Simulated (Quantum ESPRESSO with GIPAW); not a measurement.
# Strain and magnetic shielding in LiF

LiF, hexagonal, space group P6₃mc (No. 186). The magnetic shielding tensors come from a GIPAW calculation (PBEsol, Quantum ESPRESSO), with the atoms relaxed in each cell. The cell was strained along its z axis alone, from −2.0 to 2.0 %. Lines are parabolas through the points.

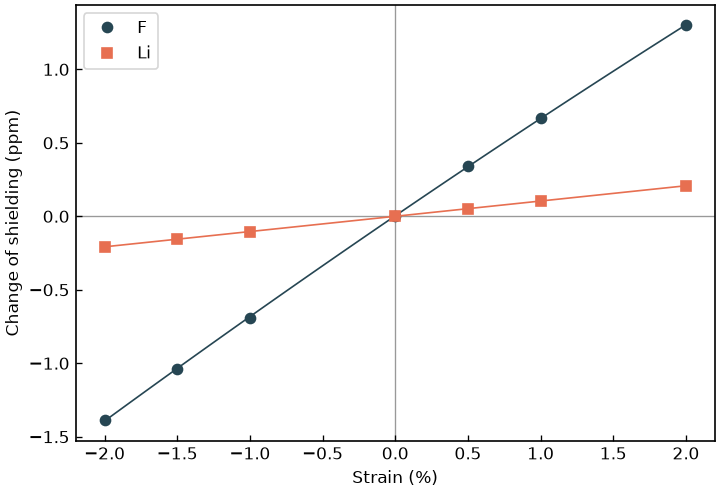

| strain (%) | mean bond at F (Å) | F (ppm) | Li (ppm) |
| --- | --- | --- | --- |
| −2.0 | 1.841 | 360.0 | 80.68 |
| −1.5 | 1.844 | 360.4 | 80.74 |
| −1.0 | 1.846 | 360.7 | 80.79 |
| 0.0 | 1.852 | 361.4 | 80.89 |
| 0.5 | 1.855 | 361.8 | 80.94 |
| 1.0 | 1.857 | 362.1 | 81.00 |
| 2.0 | 1.863 | 362.7 | 81.10 |

F moves more, by 0.67 ppm for 1 % of strain near zero. The shift changes the opposite way, as it counts down from a reference: δ = σ(reference) − σ. Zero strain is the given cell, which needn't be this functional's own rest cell. This is not the usual form of LiF, which has the space group Fm3̄m.

Measured cost of this study's runs, whether or not they are used above (PBEsol, LiF, 4 atoms, k-mesh 7×7×4, cutoff 55 Ry), all on 4 MPI ranks of Arm Neoverse V1, shared host:

| program | run | runs | wall time |
| --- | --- | --- | --- |
| Quantum ESPRESSO's pw.x | SCF | 7 | 4.4 to 5 s each |
| Quantum ESPRESSO's gipaw.x | NMR shieldings | 7 | 55 to 57 s each |

Each time is that of one step. Some steps read the files of earlier runs, which need not all be listed here.

[This study's Quantum ESPRESSO runs used a patched development version (8.0dev).]
